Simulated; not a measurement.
# NiI2: Hubbard U from linear response

Wanted: U for Ni in NiI2 without fitting to experiment, with its cost and its spread between recipes.

Calculated with an electronic-structure code; functionals named at each step; plane waves, U on orthogonalised atomic orbitals unless named otherwise, collinear spin, no spin–orbit coupling.

The database entry behind the starting cell differs from later determinations by our own check (an axis about 0.9 % short against later determinations), so it need not match the best structure at ambient conditions.

## 1. Starting point

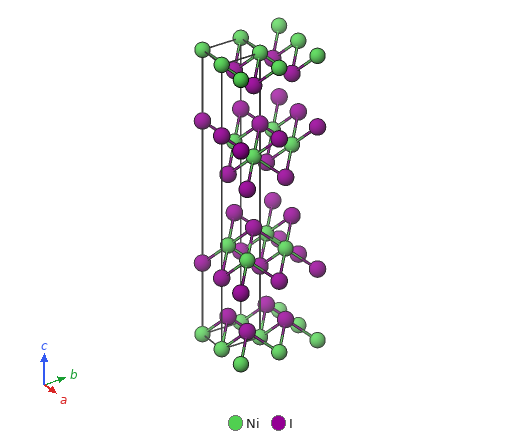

The starting structure, seen slightly off an axis (nickel green, iodine purple). 2×2×1 cells are drawn. This picture shows the conventional cell, with its axes. Bonds to atoms that aren't drawn are left out. Some periodic images of atoms are drawn too.

Structure file:

```cif
data_structure
_symmetry_space_group_name_H-M 'R-3m:H'
_symmetry_Int_Tables_number 166
_cell_length_a 3.8920
_cell_length_b 3.8920
_cell_length_c 19.6340
_cell_angle_alpha 90.000
_cell_angle_beta 90.000
_cell_angle_gamma 120.000
_cell_volume 257.56
loop_
_atom_site_label
_atom_site_type_symbol
_atom_site_symmetry_multiplicity
_atom_site_Wyckoff_symbol
_atom_site_fract_x
_atom_site_fract_y
_atom_site_fract_z
_atom_site_occupancy
Ni1 Ni 3 a 0.00000 0.00000 0.00000 1
I1 I 6 c 0.33333 0.66667 0.91667 1
```

## 2. The reference order

The response depends on the magnetic state, so a state is chosen first, with a typed U.

2 starts were run under PBE with U = 6.12 eV on Ni d, ortho-atomic projectors; the lowest per atom is taken, and its run is shown. Energies are taken at zero occupation width.

input.yaml

```yaml
crystal:
  lattice:
    - [1.946, 1.123523624, 6.544666667]
    - [-1.946, 1.123523624, 6.544666667]
    - [0.0, -4.494094496, 13.089333334]
  atoms:
    - { symbol: Ni, position: [0.0, 0.0, 0.0], spin: 2.0 }
    - { symbol: Ni, position: [0.0, 0.0, 0.5], spin: -2.0 }
    - { symbol: I, position: [0.25, 0.25, 0.125] }
    - { symbol: I, position: [0.25, 0.25, 0.625] }
    - { symbol: I, position: [0.75, 0.75, 0.375] }
    - { symbol: I, position: [0.75, 0.75, 0.875] }
magnetization:
  spin_polarized: true
kpoints:
  mp_grid: { grid: [8, 8, 4] }
hamiltonian:
  xc: pbe
  hubbard:
    sites: [{ species: Ni, l: d, u_eff: 6.12 }]
    projectors: ortho-atomic
scf:
  occupations: { method: fermi_dirac, width: 0.05 }
output:
  eigenvalues: true
  write_density: true
  write_potential: true
  elf: true
  volumetric_format: npy
```

Run with:

```
dft run input.yaml --threads 4 --pin off --max-ram 8192MiB --backend cpu --events-out ev --progress --plain --runs-dir out
```

Numbers of over 12 decimals in the logs are rounded to 6 here.

Log:

```text
Engine: dft, aarch64-unknown-linux-gnu
Pseudopotentials: kind: paw
Pseudopotential: Ni, paw, valence charge 18, recommended cutoff 420 eV (normal), Ni.paw
Pseudopotential: I, paw, valence charge 17, recommended cutoff 420 eV (normal), I.paw
Functional definition: PBE
  parameter kappa = 0.804
  parameter beta = 0.066725
  exchange = pbe_x(kappa = kappa, mu = beta*pi^2/3)
  correlation = pbe_c(beta = beta)
Crystal: 6 atoms, lattice volume = 171.709 Å³
Basis set: ecut = 420 eV, 3379 PW (Γ)
Bands: 65, of which v1, the nominal top of the filled ones, is band 52 counted from 1 (51 counted from 0)
Symmetry: 4 space group operations
Space group: C2/m (ITA 12), of the structure as read, at distance tolerance 5.6e-5 Å
Magnetic group: BNS 12.63 (UNI 70), of the structure as read, at distance tolerance 5.6e-5 Å
k-points: 78 of 256
Non-local potential: Ni, projectors of the file, l = 0: 3, l = 1: 2, l = 2: 3, l = 3: 1
Non-local potential: I, projectors of the file, l = 0: 2, l = 1: 2, l = 2: 2, l = 3: 2
PAW form: soft (Blöchl's): semilocal exchange-correlation on the pseudo side does not see the compensation charge
PAW one-centre angular grid: Ni, 590 points (default); XC on 64 Gauss nodes
PAW one-centre angular grid: I, 590 points (default); XC on 64 Gauss nodes
Initial density: superposition of atomic densities (chi_scale 0.1, normalization cell, long waves kept (reshape's long-wave potential 0.11 eV rms))
Starting moments: Σ|m| = 4 μB on 2 of 6 sites
Starting magnetic order: antiferromagnet; a translation exchanges its spin sublattices: spin-degenerate at every k-point
[...]
Magnetization: 0.0000 μB (52.0000 up, 52.0000 down)
Absolute magnetization: 3.6779 μB (∫|ρ↑−ρ↓|, with the PAW one-centre terms)
Spin contamination: 1.9862 ħ² per cell (⟨S²⟩ above its minimum at these occupations)
Per-site moments (μB) at R_I (Å): [(1.531002, 1.146591), (-1.531002, 1.146591), (0.048632, 1.146591), (-0.048632, 1.146591), (-0.048632, 1.146591), (0.048632, 1.146591)]
Free energy (F): -41728.517399 eV
Harris-Foulkes:  -41728.517399 eV  (|F-HF|=7.79e-9)
Internal energy: -41728.517398 eV  (E = F + TS)
E sigma→0 (E₀):  -41728.517399 eV
Entropy (-TS):   -0.000001 eV (-0.000 meV/atom)
Fermi energy:    8.747319 eV
--- Per-component energies (eV) ---
  E_band       = -2356.612175
  E_kinetic    = 1307.996462
  E_local      = -18003.893600  (includes V_loc(G=0)·N_el)
  E_nonlocal   = 920.993312
  E_hartree    = 8458.408007
  E_xc         = -676.202380
  E_vxc        = -725.489976  (∫ρ·V_xc dr)
  E_hubbard    = 2.531104  (on-site DFT+U / exact-exchange correction)
  E_vhub       = -46.911354  (the Hubbard potential's part of the band-sum identity)
  E_paw        = -22531.003165  (= ΣΔE_a)
  E_vpaw       = -2726.122570  (= ΣTr[D̂ρ^β])
  E_aug_tail   = 0.000995  (compensation charges beyond the density's cutoff)
  E_ewald      = -11207.348133
  E_smearing   = -0.000001  (= −TS)
  E_closure    = -0.000000  (closes the sum)
  Σ components = -41728.517399   (vs F -41728.517399, Δ=0.00e0)
--- Band table (eV; the first three rows and the last of 156) ---
  k-point 0 ↑: bands = [... 48 lower, 7.8244, 7.8390, 8.0137, 8.0156, 9.7002, 9.7380, 11.6534, 11.9990, ... 9 higher]
  k-point 1 ↑: bands = [... 48 lower, 7.3012, 7.6884, 7.7698, 7.9044, 9.6259, 9.6744, 11.8647, 12.6439, ... 9 higher]
  k-point 2 ↑: bands = [... 48 lower, 7.2373, 7.3284, 7.6778, 7.8202, 9.5886, 9.6523, 12.3748, 12.5186, ... 9 higher]
  k-point 77 ↓: bands = [... 48 lower, 6.9887, 7.1263, 7.1787, 8.1581, 9.5053, 9.8520, 12.0177, 12.1695, ... 9 higher]
Occupation matrices written to <dir>
[key lines of the parts left out:]
SCF converged after 22 iterations
```

The job ended after 3.2 min (4 threads of Arm Neoverse V2, shared host; peak memory 6.5 GiB).

| start | atoms | final state | energy (meV an atom) |
| --- | --- | --- | --- |
| parallel + | 3 | ferromagnetic | 0.3 |
| compensated q=(0,0,1/2) +− | 6 | antiferromagnetic | 0.0 |

Spin moment in the sphere by atom:

| atom | spin moment in the sphere (μB) |
| --- | --- |
| Ni1 | 1.53 |
| Ni2 | -1.53 |
| I3 | 0.05 |
| I4 | -0.05 |
| I5 | -0.05 |
| I6 | 0.05 |

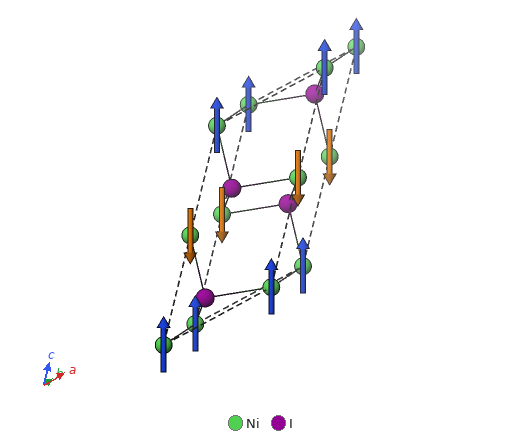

Spin moment in the sphere as arrows, the longest 1.53 μB. Up and down stand for the sign. Arrows give size and sign along the axis of quantisation, drawn up and down the page. The two directions have two colours. Bonds to atoms that aren't drawn are left out. Some periodic images of atoms are drawn too.

Spin density of the compensated q=(0,0,1/2) +− start:

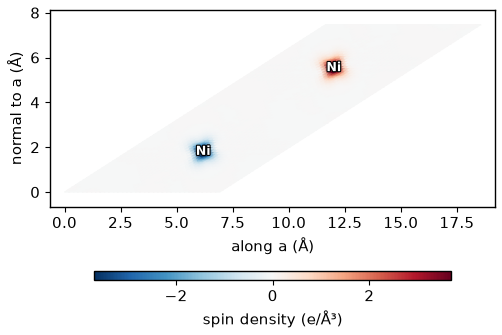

Spin density in the ac plane at fractional y = 0.000, with atoms of Ni within 0.2 Å of it. The map starts off the cell's origin, so that atoms lie inside it.

## 3. PBE

A run without U, to see what the plain functional makes of this start.

input.yaml, the sections that differ from step 2:

```yaml
crystal:
  lattice:
    - [1.946, 1.123523624, 6.544666667]
    - [-1.946, 1.123523624, 6.544666667]
    - [0.0, -4.494094496, 13.089333334]
  atoms:
    - { symbol: Ni, position: [0.0, 0.0, 0.0], spin: 1.7 }
    - { symbol: Ni, position: [0.0, 0.0, 0.5], spin: -1.7 }
    - { symbol: I, position: [0.25, 0.25, 0.125] }
    - { symbol: I, position: [0.25, 0.25, 0.625] }
    - { symbol: I, position: [0.75, 0.75, 0.375] }
    - { symbol: I, position: [0.75, 0.75, 0.875] }
hamiltonian:
  xc: pbe
output:
  eigenvalues: true
# magnetization, kpoints, scf: as in step 2
```

Log:

```text
[...]
Crystal: 6 atoms, lattice volume = 171.709 Å³
Basis set: ecut = 420 eV, 3379 PW (Γ)
Bands: 65, of which v1, the nominal top of the filled ones, is band 52 counted from 1 (51 counted from 0)
Symmetry: 4 space group operations
[...]
k-points: 78 of 256
[...]
Starting moments: Σ|m| = 3.4 μB on 2 of 6 sites
[...]
SCF iter   1: F=—  HF=-41730.475789 eV  |F-HF|=—  |Δ(HF+E_count)|=         —  Δρ=1.02e-1 (↑1.02e-1 ↓1.02e-1)  dr2=4.82e1  dr2_m=7.40e0  M=0.000 μB ∫|m|=0.800 μB  β_m=0.30  ethr=3.10e-3  ⟨swp⟩=6.9  Hψ=19999  notcnv=0  defer=111
[...]
SCF iter  14: F=-41731.546381 eV  HF=-41731.546381 eV  |F-HF|=1.64e-8  |Δ(HF+E_count)|=   1.90e-8  Δρ=2.43e-6 (↑2.43e-6 ↓2.43e-6)  dr2=2.37e-8  dr2_m=3.93e-9  M=0.000 μB ∫|m|=3.353 μB  ethr=3.76e-11  ⟨swp⟩=11.8  Hψ=22164  notcnv=0
SCF 1 converged in 14 iterations: F = -41731.546381 eV  dr2 = 2.37e-8
[...]
SCF converged after 14 iterations
Magnetization: 0.0000 μB (52.0000 up, 52.0000 down)
Absolute magnetization: 3.3490 μB (∫|ρ↑−ρ↓|, with the PAW one-centre terms)
[...]
Per-site moments (μB) at R_I (Å): [(1.244703, 1.146591), (-1.244703, 1.146591), (0.066754, 1.146591), (-0.066754, 1.146591), (-0.066754, 1.146591), (0.066754, 1.146591)]
Free energy (F): -41731.546381 eV
[...]
Internal energy: -41731.541141 eV  (E = F + TS)
E sigma→0 (E₀):  -41731.543761 eV
Entropy (-TS):   -0.005240 eV (-0.873 meV/atom)
Fermi energy:    8.578394 eV
[...]
--- Band table (eV; the first three rows and the last of 156) ---
  k-point 0 ↑: bands = [... 48 lower, 7.9246, 7.9297, 7.9626, 8.2209, 9.1713, 9.2037, 11.8384, 12.0646, ... 9 higher]
  k-point 1 ↑: bands = [... 48 lower, 7.5453, 7.8532, 7.9186, 8.1588, 8.9916, 9.1502, 12.0356, 12.7189, ... 9 higher]
  k-point 2 ↑: bands = [... 48 lower, 7.5535, 7.6894, 7.9422, 8.0924, 8.9463, 9.1073, 12.5398, 12.6400, ... 9 higher]
  k-point 77 ↓: bands = [... 48 lower, 7.5635, 7.6224, 7.6588, 8.4220, 8.8116, 9.3591, 12.1734, 12.2852, ... 9 higher]
```

It took 21 s on 4 threads; peak memory 1.4 GiB.

Read from the output:

```yaml
magnetization: 0 μB
final_state: antiferromagnetic
largest_moment: 1.245 μB
```

## 4. A changed input

The input is changed on purpose, to see how the run answers a poor choice.

Changes to input.yaml since step 3:

```diff
@@ -6,3 +6,3 @@
   atoms:
-    - { symbol: Ni, position: [0.0, 0.0, 0.0], spin: 1.7 }
+    - { symbol: NIx, position: [0.0, 0.0, 0.0], spin: 1.7 }
     - { symbol: Ni, position: [0.0, 0.0, 0.5], spin: -1.7 }
@@ -20,2 +20,3 @@
   occupations: { method: fermi_dirac, width: 0.05 }
+  max_iter: 60
 output:
```

Log:

```text
Error: YAML parse error: error: line 7 column 17: `NIx` is not an element symbol (H … Og, case-exact)
 --> <input>:7:17
  |
5 |     - [0.0, -4.494094496, 13.089333334]
6 |   atoms:
7 |     - { symbol: NIx, position: [0.0, 0.0, 0.0], spin: 1.7 }
  |                 ^ `NIx` is not an element symbol (H … Og, case-exact)
8 |     - { symbol: Ni, position: [0.0, 0.0, 0.5], spin: -1.7 }
9 |     - { symbol: I, position: [0.25, 0.25, 0.125] }
  |
```

It took 0.02 s on 4 threads; peak memory 0.02 GiB.

The input was rejected at the start.

The program's message: “Error: YAML parse error: error: line 7 column 17: `NIx` is not an element symbol (H … Og, case-exact)”

The change that led to it: crystal.atoms[0].symbol = "NIx".

## 5. PBE, one cell

The cheapest recipe shifts the site in the one cell.

Changes to input.yaml since step 4:

```diff
@@ -6,3 +6,3 @@
   atoms:
-    - { symbol: NIx, position: [0.0, 0.0, 0.0], spin: 1.7 }
+    - { symbol: Ni, position: [0.0, 0.0, 0.0], spin: 1.7 }
     - { symbol: Ni, position: [0.0, 0.0, 0.5], spin: -1.7 }
@@ -15,8 +15,10 @@
 kpoints:
-  mp_grid: { grid: [8, 8, 4] }
+  mp_grid: { grid: [5, 5, 3] }
 hamiltonian:
   xc: pbe
+  hubbard:
+    sites: [{ species: Ni, l: d, u_eff: linear-response }]
+    projectors: ortho-atomic
 scf:
   occupations: { method: fermi_dirac, width: 0.05 }
-  max_iter: 60
 output:
```

Log:

```text
[...]
davidson cushion auto → off  (block headroom 13 ≥ Hubbard manifold empty extent 2; pin scf.eigensolver.cushion to override)
LR-U cycle 1: input U_eff = [0.000, 0.000] eV
Crystal: 6 atoms, lattice volume = 171.709 Å³
Basis set: ecut = 420 eV, 3379 PW (Γ)
Bands: 65, of which v1, the nominal top of the filled ones, is band 52 counted from 1 (51 counted from 0)
Symmetry: 4 space group operations
[...]
k-points: 24 of 75
[...]
Starting moments: Σ|m| = 3.4 μB on 2 of 6 sites
[...]
SCF iter  26: F=-41731.540659 eV  HF=-41731.540659 eV  |F-HF|=1.46e-11  |Δ(HF+E_count)|=  7.28e-12  Δρ=9.71e-9 (↑9.71e-9 ↓9.71e-9)  dr2=9.88e-13  dr2_m=4.79e-14  M=0.000 μB ∫|m|=3.353 μB  ethr=2.52e-12 (applied; sched 1.00e-12)  ⟨swp⟩=2.0  Hψ=2827  notcnv=0
SCF 1 converged in 26 iterations: F = -41731.540659 eV  dr2 = 9.88e-13
[...]
SCF 2 converged in 11 iterations: F = -41731.431786 eV  dr2 = 2.05e-12
[...]
SCF 3 converged in 11 iterations: F = -41731.649553 eV  dr2 = 1.76e-12
[...]
LR-U cycle 1: largest |computed − input| of the U and V asked for = 5.4455 eV
LR-U result after 1 cycle(s), on one cell, whose images are shifted too, at d_alpha = 0.0125 eV:
  orbit [0]: n₀ = 8.7107, χ₀ = -0.4263 eV⁻¹, χ = -0.1282 eV⁻¹, U = 5.446 eV, projected Ū = 5.446 eV over the magnetic orbit of site 0 (written back: yes)
[...]
Signs of the perturbation — the screened responses to the two lie 0.02 % off their mean on orbit [0]
[...]
SCF 4 converged in 22 iterations: F = -41728.797553 eV  dr2 = 1.94e-8
Symmetry: 2 space group operations
k-points: 38 of 75
[...]
SCF converged after 22 iterations
Magnetization: 0.0000 μB (52.0000 up, 52.0000 down)
Absolute magnetization: 3.6480 μB (∫|ρ↑−ρ↓|, with the PAW one-centre terms)
[...]
Per-site moments (μB) at R_I (Å): [(1.494499, 1.146591), (-1.494499, 1.146591), (0.052637, 1.146591), (-0.052637, 1.146591), (-0.052637, 1.146591), (0.052637, 1.146591)]
Free energy (F): -41728.797553 eV
[...]
Internal energy: -41728.797550 eV  (E = F + TS)
E sigma→0 (E₀):  -41728.797551 eV
Entropy (-TS):   -0.000004 eV (-0.001 meV/atom)
Fermi energy:    8.690815 eV
[...]
--- Band table (eV; the first three rows and the last of 48) ---
  k-point 0 ↑: bands = [... 48 lower, 7.8260, 7.8331, 8.0024, 8.0052, 9.6052, 9.6395, 11.6819, 12.0125, ... 9 higher]
  k-point 1 ↑: bands = [... 48 lower, 7.1456, 7.5798, 7.7240, 7.8603, 9.4943, 9.5648, 12.0455, 12.8042, ... 9 higher]
  k-point 2 ↑: bands = [... 48 lower, 6.7076, 7.4142, 7.5874, 7.7217, 9.3270, 9.6085, 12.2857, 12.7455, ... 9 higher]
  k-point 23 ↓: bands = [... 48 lower, 6.7870, 6.9190, 7.2330, 7.6501, 9.3180, 9.6277, 11.9154, 12.4539, ... 9 higher]
Occupation matrices written to <dir>
```

Run time: 89 s. Hardware: 4 threads; peak memory 2.4 GiB.

The response of each shell:

| site | electrons | χ₀ (1/eV) | χ (1/eV) | U (eV) |
| --- | --- | --- | --- | --- |
| Ni1 | 8.711 | -0.4264 | -0.1282 | 5.45 |
| Ni2 | 8.711 | -0.4264 | -0.1282 | 5.45 |

For Ni1 the on-site elements alone give 1/χ₀ − 1/χ = 5.46 eV, the inverses of the full matrices 5.41 eV, and the program reports 5.45 eV, after an interpolation towards a dense mesh that it makes on unshifted meshes and on single cells of several shells. The state, moments and gap printed next belong to the closing SCF at this U.

This step gave:

| Quantity | Value |
| --- | --- |
| magnetization | 0 μB |
| final state | antiferromagnetic |
| largest moment | 1.494 μB |

U on Ni is 5.45 eV. All images of the site are shifted together here, so the value is not converged.

## 6. PBE, q-mesh 2×2×1

A mesh of wavevectors stands for a supercell in which the shifted site is farther from its images.

Changes to input.yaml since step 5:

```diff
@@ -15,3 +15,3 @@
 kpoints:
-  mp_grid: { grid: [5, 5, 3] }
+  mp_grid: { grid: [6, 6, 3] }
 hamiltonian:
@@ -21,2 +21,3 @@
     projectors: ortho-atomic
+    lr: { qmesh: [2, 2, 1] }
 scf:
```

Log:

```text
[...]
LR-U cycle 1: input U_eff = [0.000, 0.000] eV
Crystal: 6 atoms, lattice volume = 171.709 Å³
Basis set: ecut = 420 eV, 3379 PW (Γ)
Bands: 65, of which v1, the nominal top of the filled ones, is band 52 counted from 1 (51 counted from 0)
Symmetry: 4 space group operations
[...]
k-points: 34 of 108
[...]
Starting moments: Σ|m| = 3.4 μB on 2 of 6 sites
[...]
SCF iter  25: F=-41731.543813 eV  HF=-41731.543813 eV  |F-HF|=1.46e-11  |Δ(HF+E_count)|=    0.00e0  Δρ=2.89e-8 (↑2.89e-8 ↓2.89e-8)  dr2=4.26e-12  dr2_m=3.84e-14  M=0.000 μB ∫|m|=3.354 μB  ethr=2.52e-12 (applied; sched 1.00e-12)  ⟨swp⟩=2.0  Hψ=4009  notcnv=0
SCF 1 converged in 25 iterations: F = -41731.543813 eV  dr2 = 4.26e-12
[...]
LR-U reference ψ shed before the perturbed-orbit SCFs — 0.22 GiB of wavefunction and exchange-operator storage released
NSCF: frozen V_eff on 34 k-points
[...]
DFPT response loops at q = (0, -0.5, 0) (fractional): preconditioner auto → Kerker (q_TF=auto, 2.510 Å⁻¹) (partly filled bands, converged f_vac=0.060); β = 1.00, the filter's whole step (`scf.mixing.beta` (0.30) is not read by the response loops under this deck's `scf.mixing.preconditioner`; to damp them name `kerker` or `kerker_dos`, under which they read `scf.mixing.beta`, and type it under 1.00, their step now; both keys bind the ground state too); Broyden in place of MSR1
[...]
LR-U cycle 1: largest |computed − input| of the U and V asked for = 5.6016 eV
LR-U result after 1 cycle(s), on the 2×2×1 q mesh at shift [0, 0, 0]:
[...]
q = [0.0000, 0.0000, 0.0000], weight 0.2500: sites [0] shifted on 34 pairs of k-points with 65 bands, 9 passes, the loops' stops and last bands leave some 5.0e-5 eV⁻¹ in χ
[...]
SCF 2 converged in 22 iterations: F = -41728.732567 eV  dr2 = 3.20e-8
Symmetry: 2 space group operations
k-points: 56 of 108
[...]
SCF 3 converged in 4 iterations: F = -41728.732567 eV  dr2 = 6.70e-9
[...]
SCF converged after 22 iterations
Magnetization: 0.0000 μB (52.0000 up, 52.0000 down)
Absolute magnetization: 3.6530 μB (∫|ρ↑−ρ↓|, with the PAW one-centre terms)
[...]
Per-site moments (μB) at R_I (Å): [(1.502588, 1.146591), (-1.502588, 1.146591), (0.050986, 1.146591), (-0.050986, 1.146591), (-0.050986, 1.146591), (0.050986, 1.146591)]
Free energy (F): -41728.732567 eV
[...]
Internal energy: -41728.732564 eV  (E = F + TS)
E sigma→0 (E₀):  -41728.732566 eV
Entropy (-TS):   -0.000003 eV (-0.000 meV/atom)
Fermi energy:    8.717406 eV
[...]
--- Band table (eV; the first three rows and the last of 68) ---
  k-point 0 ↑: bands = [... 48 lower, 7.8290, 7.8309, 8.0049, 8.0073, 9.6325, 9.6538, 11.6755, 12.0096, ... 9 higher]
  k-point 1 ↑: bands = [... 48 lower, 7.1461, 7.5785, 7.7246, 7.8597, 9.5099, 9.5930, 12.0395, 12.7997, ... 9 higher]
  k-point 2 ↑: bands = [... 48 lower, 6.9328, 7.4979, 7.6676, 7.7730, 9.3764, 9.6256, 12.2581, 12.8103, ... 9 higher]
  k-point 33 ↓: bands = [... 48 lower, 6.9592, 7.3960, 7.4171, 8.1650, 9.5102, 9.7905, 11.3160, 12.9721, ... 9 higher]
Occupation matrices written to <dir>
```

Run time: 6.6 min. Hardware: 4 threads; peak memory 3.3 GiB.

Site by site:

| site | electrons | χ₀ (1/eV) | χ (1/eV) | U (eV) |
| --- | --- | --- | --- | --- |
| Ni1 | 8.711 | -0.4542 | -0.1281 | 5.60 |
| Ni2 | 8.711 | -0.4542 | -0.1281 | 5.60 |

For Ni1 the on-site elements alone give 1/χ₀ − 1/χ = 5.61 eV, the inverses of the full matrices 5.59 eV, and the program reports 5.60 eV, after an interpolation towards a dense mesh that it makes on unshifted meshes and on single cells of several shells. The state, moments and gap printed next belong to the closing SCF at this U.

Numbers from this step:

| Quantity | Value |
| --- | --- |
| magnetization | 0 μB |
| final state | antiferromagnetic |
| largest moment | 1.503 μB |

U on Ni is 5.60 eV here against 5.45 eV (+3 %) in the run that differs in the way the response is sampled and in its k-mesh (PBE, one cell), at 4.5 times its CPU time.

(Continued in part 2 of 2.)

[Logs and program files are shortened in this print: banners, set-up blocks, solver, clock and traceback lines can be left out without a mark of their own.]

[Logs are printed without paths, hosts, clocks, repeated set-up lines and the standing remarks that a program may print on its own settings, such as how far it seeks lower states.]

[Hosts, paths, dates, database ids (printed as entryN), source tags and the programs' standing remarks are cut or masked in the printed files.]

[Where a cell is said to come from a database of computed structures, the database is the Materials Project.]
